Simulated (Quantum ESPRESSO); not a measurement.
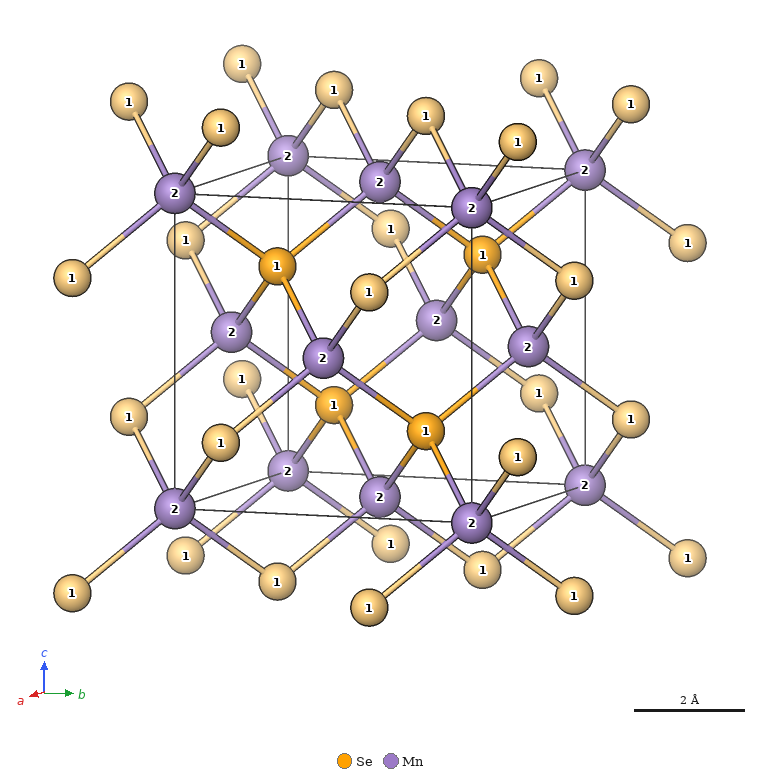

Fig. 1: The input geometry (ball-and-stick view of the cell 4 times as large as that of the calculation, set on its symmetry axes, seen slightly off an axis; neighbours outside the cell are drawn fainter; atoms are numbered from 1 in the order of the input).

Band-structure run of MnSe (part 1 of 3)

System: MnSe (F-43m, 2 atoms in the cell).
Method: Kohn-Sham DFT of a periodic cell, PBE, spin-orbit coupling, PseudoDojo 0.4 FR PBE standard (Quantum ESPRESSO 7.5).

The structure derives from an entry of the Crystallography Open Database.

**What the program printed**
```
This program is part of the open-source Quantum ESPRESSO suite
     for quantum simulation of materials; please cite
         "P. Giannozzi et al., J. Phys.:Condens. Matter 21 395502 (2009);
         "P. Giannozzi et al., J. Phys.:Condens. Matter 29 465901 (2017);
         "P. Giannozzi et al., J. Chem. Phys. 152 154105 (2020);
          URL
     in publications or presentations arising from this work. More details at

     Fixed quantization axis for GGA:     1.000000    0.000000    0.000000
     Message from routine setup:
     using ibrav=0 with symmetry is DISCOURAGED, use correct ibrav instead

     G-vector sticks info
     --------------------
     sticks:   dense  smooth     PW     G-vecs:    dense   smooth      PW
     Sum        1615    1615    451                42255    42255    6423

     Using Slab Decomposition

     bravais-lattice index     =            0
     lattice parameter (alat)  =       7.7769  a.u.
     unit-cell volume          =     332.5872 (a.u.)^3
     number of atoms/cell      =            2
     number of atomic types    =            2
     number of electrons       =        31.00
     number of Kohn-Sham states=           52
     kinetic-energy cutoff     =      96.0000  Ry
     charge density cutoff     =     384.0000  Ry
     scf convergence threshold =      4.0E-10
     mixing beta               =       0.3000
     number of iterations used =            8  plain     mixing
     Exchange-correlation= PBE
                           (   1   4   3   4   0   0   0)
     Noncollinear calculation with spin-orbit

     celldm(1)=   7.776906  celldm(2)=   0.000000  celldm(3)=   0.000000
     celldm(4)=   0.000000  celldm(5)=   0.000000  celldm(6)=   0.000000

     crystal axes: (cart. coord. in units of alat)
               a(1) = (   0.000000   0.707107   0.707107 )
               a(2) = (   0.707107   0.000000   0.707107 )
               a(3) = (   0.707107   0.707107   0.000000 )

     reciprocal axes: (cart. coord. in units 2 pi/alat)
               b(1) = ( -0.707107  0.707107  0.707107 )
               b(2) = (  0.707107 -0.707107  0.707107 )
               b(3) = (  0.707107  0.707107 -0.707107 )

     PseudoPot. # 1 for Se read from file:
     Se.upf
     Pseudo is Norm-conserving + core correction, Zval = 16.0
     Generated using ONCVPSP code by D. R. Hamann
     Using radial grid of 1214 points, 10 beta functions with:
                l(1) =   0
                l(2) =   0
                l(3) =   1
                l(4) =   1
                l(5) =   1
                l(6) =   1
                l(7) =   2
                l(8) =   2
                l(9) =   2
               l(10) =   2

     PseudoPot. # 2 for Mn read from file:
     Mn.upf
     Pseudo is Norm-conserving + core correction, Zval = 15.0
     Generated using ONCVPSP code by D. R. Hamann
     Using radial grid of 1464 points, 10 beta functions with:
                l(1) =   0
                l(2) =   0
                l(3) =   1
                l(4) =   1
                l(5) =   1
                l(6) =   1
                l(7) =   2
                l(8) =   2
                l(9) =   2
               l(10) =   2

     atomic species   valence    mass     pseudopotential
     Se               16.00    78.97100     Se( 1.00)
     Mn               15.00    54.93800     Mn( 1.00)

      8 Sym. Ops. (no inversion) found

   Cartesian axes

     site n.     atom                  positions (alat units)
         1        Se     tau(   1) = (   1.0606602   1.0606602   1.0606602  )
         2        Mn     tau(   2) = (   0.0000000   0.0000000   0.0000000  )

     number of k points=    58  Fermi-Dirac smearing, width (Ry)=  0.0037
                       cart. coord. in units 2pi/alat
        k(    1) = (   0.0000000   0.0000000   0.0000000), wk =   0.0029155
        k(    2) = (   0.1010153   0.1010153  -0.1010153), wk =   0.0233236
        k(    3) = (   0.2020305   0.2020305  -0.2020305), wk =   0.0233236
        k(    4) = (   0.3030458   0.3030458  -0.3030458), wk =   0.0233236
        k(    5) = (   0.2020305  -0.0000000   0.0000000), wk =   0.0058309
        k(    6) = (   0.3030458   0.1010153  -0.1010153), wk =   0.0233236
        k(    7) = (   0.4040610   0.2020305  -0.2020305), wk =   0.0233236
        k(    8) = (  -0.2020305  -0.4040610   0.4040610), wk =   0.0233236
        k(    9) = (  -0.1010153  -0.3030458   0.3030458), wk =   0.0233236
        k(   10) = (  -0.0000000  -0.2020305   0.2020305), wk =   0.0116618
        k(   11) = (   0.4040610  -0.0000000   0.0000000), wk =   0.0058309
        k(   12) = (   0.5050763   0.1010153  -0.1010153), wk =   0.0233236
        k(   13) = (  -0.1010153  -0.5050763   0.5050763), wk =   0.0233236
        k(   14) = (   0.0000000  -0.4040610   0.4040610), wk =   0.0116618
        k(   15) = (   0.6060915  -0.0000000   0.0000000), wk =   0.0058309
        k(   16) = (  -0.0000000  -0.6060915   0.6060915), wk =   0.0116618
        k(   17) = (   0.4040610   0.2020305   0.0000000), wk =   0.0116618
        k(   18) = (  -0.2020305  -0.4040610   0.6060915), wk =   0.0233236
        k(   19) = (  -0.1010153  -0.5050763   0.7071068), wk =   0.0116618
        k(   20) = (  -0.0000000  -0.4040610   0.6060915), wk =   0.0233236
        k(   21) = (  -0.0000000   0.0000000   0.2020305), wk =   0.0116618
        k(   22) = (  -0.1010153  -0.1010153   0.3030458), wk =   0.0233236
        k(   23) = (   0.1010153  -0.1010153  -0.3030458), wk =   0.0233236
        k(   24) = (  -0.2020305  -0.2020305   0.4040610), wk =   0.0233236
        k(   25) = (   0.2020305  -0.2020305  -0.4040610), wk =   0.0233236
        k(   26) = (   0.4040610   0.4040610  -0.2020305), wk =   0.0233236
        k(   27) = (  -0.4040610   0.4040610   0.2020305), wk =   0.0233236
        k(   28) = (   0.3030458   0.3030458  -0.1010153), wk =   0.0233236
        k(   29) = (  -0.3030458   0.3030458   0.1010153), wk =   0.0233236
        k(   30) = (   0.2020305   0.2020305  -0.0000000), wk =   0.0116618
        k(   31) = (  -0.2020305   0.2020305   0.0000000), wk =   0.0116618
        k(   32) = (  -0.0000000   0.0000000   0.4040610), wk =   0.0116618
        k(   33) = (  -0.1010153  -0.1010153   0.5050763), wk =   0.0233236
        k(   34) = (   0.1010153  -0.1010153  -0.5050763), wk =   0.0233236
        k(   35) = (   0.5050763   0.5050763  -0.1010153), wk =   0.0233236
        k(   36) = (  -0.5050763   0.5050763   0.1010153), wk =   0.0233236
        k(   37) = (   0.4040610   0.4040610  -0.0000000), wk =   0.0116618
        k(   38) = (  -0.4040610   0.4040610  -0.0000000), wk =   0.0116618
        k(   39) = (  -0.0000000   0.0000000   0.6060915), wk =   0.0116618
        k(   40) = (   0.6060915   0.6060915  -0.0000000), wk =   0.0116618
        k(   41) = (  -0.6060915   0.6060915   0.0000000), wk =   0.0116618
        k(   42) = (  -0.4040610  -0.2020305  -0.0000000), wk =   0.0116618
        k(   43) = (   0.0000000  -0.2020305   0.4040610), wk =   0.0233236
        k(   44) = (   0.2020305  -0.0000000   0.4040610), wk =   0.0116618
        k(   45) = (  -0.2020305   0.0000000  -0.4040610), wk =   0.0116618
        k(   46) = (   0.2020305   0.4040610   0.6060915), wk =   0.0233236
        k(   47) = (   0.6060915   0.4040610  -0.2020305), wk =   0.0233236
        k(   48) = (  -0.6060915   0.4040610   0.2020305), wk =   0.0233236
        k(   49) = (  -0.4040610   0.6060915  -0.2020305), wk =   0.0233236
        k(   50) = (   0.4040610   0.6060915   0.2020305), wk =   0.0233236
        k(   51) = (   0.1010153   0.5050763   0.7071068), wk =   0.0116618
        k(   52) = (   0.7071068   0.5050763  -0.1010153), wk =   0.0233236
        k(   53) = (  -0.5050763   0.7071068  -0.1010153), wk =   0.0116618
        k(   54) = (   0.5050763   0.7071068   0.1010153), wk =   0.0116618
        k(   55) = (   0.6060915   0.4040610  -0.0000000), wk =   0.0116618
        k(   56) = (  -0.6060915   0.4040610   0.0000000), wk =   0.0116618
        k(   57) = (  -0.4040610   0.6060915  -0.0000000), wk =   0.0116618
        k(   58) = (   0.4040610   0.6060915  -0.0000000), wk =   0.0116618

     Dense  grid:    42255 G-vectors     FFT dimensions: (  50,  50,  50)

     Generating pointlists ...
     new r_m :   0.2526 (alat units)  1.9645 (a.u.) for type    1
     new r_m :   0.2526 (alat units)  1.9645 (a.u.) for type    2

     Initial potential from superposition of free atoms

     starting charge      30.9994, renormalised to      31.0000

 ==============================================================================
     atom number    1 relative position :    1.0607   1.0607   1.0607
     charge :    13.728688  (integrated on a sphere of radius 0.253)
     magnetization :          0.058192    0.000000    0.000000
     magnetization/charge:    0.004239    0.000000    0.000000
     polar coord.: r, theta, phi [deg] :     0.058192   90.000000    0.000000

 ==============================================================================

 ==============================================================================
     atom number    2 relative position :    0.0000   0.0000   0.0000
     charge :    13.093403  (integrated on a sphere of radius 0.253)
     magnetization :          3.439614    0.000000    0.000000
     magnetization/charge:    0.262698    0.000000    0.000000
     polar coord.: r, theta, phi [deg] :     3.439614   90.000000    0.000000

 ==============================================================================
     Starting wfcs are   38 randomized atomic wfcs +   14 random wfcs

     Self-consistent Calculation

     iteration #  1     ecut=    96.00 Ry     beta= 0.30
     Davidson diagonalization with overlap
     ethr =  1.00E-02,  avg # of iterations =  6.7

     Threshold (ethr) on eigenvalues was too large:
     Diagonalizing with lowered threshold

     Davidson diagonalization with overlap
     ethr =  2.70E-04,  avg # of iterations =  4.8

     total energy              =    -460.27242233 Ry
     estimated scf accuracy    <       0.08345638 Ry

     total magnetization       =     4.70    -0.00    -0.00 Bohr mag/cell
     absolute magnetization    =     4.70 Bohr mag/cell

     iteration #  2     ecut=    96.00 Ry     beta= 0.30
     Davidson diagonalization with overlap
     ethr =  2.69E-04,  avg # of iterations =  1.6

     total energy              =    -460.28560397 Ry
     estimated scf accuracy    <       0.02895177 Ry

     total magnetization       =     4.81    -0.00    -0.00 Bohr mag/cell
     absolute magnetization    =     4.81 Bohr mag/cell

     iteration #  3     ecut=    96.00 Ry     beta= 0.30
     Davidson diagonalization with overlap
     ethr =  9.34E-05,  avg # of iterations =  3.1

     total energy              =    -460.29345751 Ry
     estimated scf accuracy    <       0.01020461 Ry

     total magnetization       =     4.81    -0.00     0.00 Bohr mag/cell
     absolute magnetization    =     4.81 Bohr mag/cell

     iteration #  4     ecut=    96.00 Ry     beta= 0.30
     Davidson diagonalization with overlap
     ethr =  3.29E-05,  avg # of iterations =  3.4

     total energy              =    -460.29541192 Ry
     estimated scf accuracy    <       0.00097574 Ry

     total magnetization       =     4.86     0.00     0.00 Bohr mag/cell
     absolute magnetization    =     4.86 Bohr mag/cell

     iteration #  5     ecut=    96.00 Ry     beta= 0.30
     Davidson diagonalization with overlap
     ethr =  3.15E-06,  avg # of iterations =  6.7

     total energy              =    -460.29572987 Ry
     estimated scf accuracy    <       0.00009703 Ry

     total magnetization       =     4.91     0.00    -0.00 Bohr mag/cell
     absolute magnetization    =     4.91 Bohr mag/cell

     iteration #  6     ecut=    96.00 Ry     beta= 0.30
     Davidson diagonalization with overlap
     ethr =  3.13E-07,  avg # of iterations =  2.0

     total energy              =    -460.29576549 Ry
     estimated scf accuracy    <       0.00002226 Ry

     total magnetization       =     4.91     0.00    -0.00 Bohr mag/cell
     absolute magnetization    =     4.91 Bohr mag/cell

     iteration #  7     ecut=    96.00 Ry     beta= 0.30
     Davidson diagonalization with overlap
     ethr =  7.18E-08,  avg # of iterations =  2.0

     total energy              =    -460.29577458 Ry
     estimated scf accuracy    <       0.00000170 Ry

     total magnetization       =     4.92    -0.00     0.00 Bohr mag/cell
     absolute magnetization    =     4.92 Bohr mag/cell

     iteration #  8     ecut=    96.00 Ry     beta= 0.30
     Davidson diagonalization with overlap
     ethr =  5.49E-09,  avg # of iterations =  2.0

     total energy              =    -460.29577459 Ry
     estimated scf accuracy    <       0.00000347 Ry

     total magnetization       =     4.92     0.00     0.00 Bohr mag/cell
     absolute magnetization    =     4.92 Bohr mag/cell

     iteration #  9     ecut=    96.00 Ry     beta= 0.30
     Davidson diagonalization with overlap
     ethr =  5.49E-09,  avg # of iterations =  2.0

     total energy              =    -460.29577524 Ry
     estimated scf accuracy    <       0.00000001 Ry

     total magnetization       =     4.92    -0.00    -0.00 Bohr mag/cell
     absolute magnetization    =     4.92 Bohr mag/cell

     iteration # 10     ecut=    96.00 Ry     beta= 0.30
     Davidson diagonalization with overlap
     ethr =  4.77E-11,  avg # of iterations =  3.9

     total energy              =    -460.29577525 Ry
     estimated scf accuracy    <          7.5E-09 Ry

     total magnetization       =     4.92    -0.00    -0.00 Bohr mag/cell
     absolute magnetization    =     4.92 Bohr mag/cell

     iteration # 11     ecut=    96.00 Ry     beta= 0.30
     Davidson diagonalization with overlap
     ethr =  2.42E-11,  avg # of iterations =  2.4

     total energy              =    -460.29577525 Ry
     estimated scf accuracy    <          7.8E-09 Ry

     total magnetization       =     4.92    -0.00    -0.00 Bohr mag/cell
     absolute magnetization    =     4.92 Bohr mag/cell

     iteration # 12     ecut=    96.00 Ry     beta= 0.30
     Davidson diagonalization with overlap
     ethr =  2.42E-11,  avg # of iterations =  2.0

 ==============================================================================
     atom number    1 relative position :    1.0607   1.0607   1.0607
     charge :    13.855213  (integrated on a sphere of radius 0.253)
     magnetization :          0.090274    0.000000   -0.000000
     magnetization/charge:    0.006516    0.000000   -0.000000
     polar coord.: r, theta, phi [deg] :     0.090274   90.000000    0.000000

 ==============================================================================

 ==============================================================================
     atom number    2 relative position :    0.0000   0.0000   0.0000
     charge :    13.108024  (integrated on a sphere of radius 0.253)
     magnetization :          4.235927    0.000000   -0.000000
     magnetization/charge:    0.323155    0.000000   -0.000000
     polar coord.: r, theta, phi [deg] :     4.235927   90.000000    0.000000

 ==============================================================================

     End of self-consistent calculation

          k = 0.0000 0.0000 0.0000 (  5209 PWs)   bands (ev):

   -73.3232 -68.9906 -42.7273 -42.3226 -41.8215 -39.7168 -39.7100 -39.7070
   -39.7012 -38.8270 -38.8241 -38.8173 -38.8124 -38.8096 -38.8021 -37.9750
   -37.5684 -37.2160  -5.3634  -5.1363   3.8161   3.8458   3.8792   5.1893
     5.1904   5.5265   5.6178   5.7124   8.7673   8.8579   8.9424   9.2590
     9.4411   9.4440  10.2180  11.5882  11.6217  11.6529  14.0043  14.0360
    14.0696  15.0301  15.0566  15.0818  19.0659  19.1839  19.1839  19.9125
    20.0970  20.1091  20.1267  20.1282

          k = 0.1010 0.1010-0.1010 (  5252 PWs)   bands (ev):

   -73.3232 -68.9906 -42.7273 -42.3226 -41.8216 -39.7168 -39.7102 -39.7070
   -39.7011 -38.8271 -38.8241 -38.8172 -38.8120 -38.8096 -38.8019 -37.9757
   -37.5689 -37.2165  -5.2592  -5.0385   3.6779   3.8742   3.9102   5.1239
     5.1796   5.1893   5.5821   5.6907   7.6460   8.5963   8.6929   9.4005
     9.4120  10.3178  10.5347  11.4274  11.4578  11.4879  13.9636  14.3143
    14.3540  14.9180  15.3518  15.3856  18.1925  18.1962  18.9868  19.1387
    19.1458  19.7912  20.5606  21.5637

          k = 0.2020 0.2020-0.2020 (  5300 PWs)   bands (ev):

   -73.3232 -68.9905 -42.7275 -42.3228 -41.8216 -39.7166 -39.7105 -39.7068
   -39.7009 -38.8272 -38.8243 -38.8170 -38.8111 -38.8098 -38.8016 -37.9772
   -37.5701 -37.2175  -5.0086  -4.8040   3.3327   3.9539   3.9941   4.2747
     5.1900   5.2101   5.5972   5.7095   6.3688   8.1615   8.2491   9.3915
     9.4099  10.0517  10.9840  11.0557  11.0761  11.9805  14.5093  14.6141
    14.6466  15.2710  15.7267  15.7524  18.2606  18.2653  18.2753  19.1712
    19.1836  19.1890  23.2130  24.2484

          k = 0.3030 0.3030-0.3030 (  5282 PWs)   bands (ev):
```

The PBE band structure with spin-orbit coupling behind this (2 atoms in its input) took 7.3 min (wall time) on one thread of AMD EPYC 9R45 (Zen 5). The host was shared with other jobs, which can slow a run.
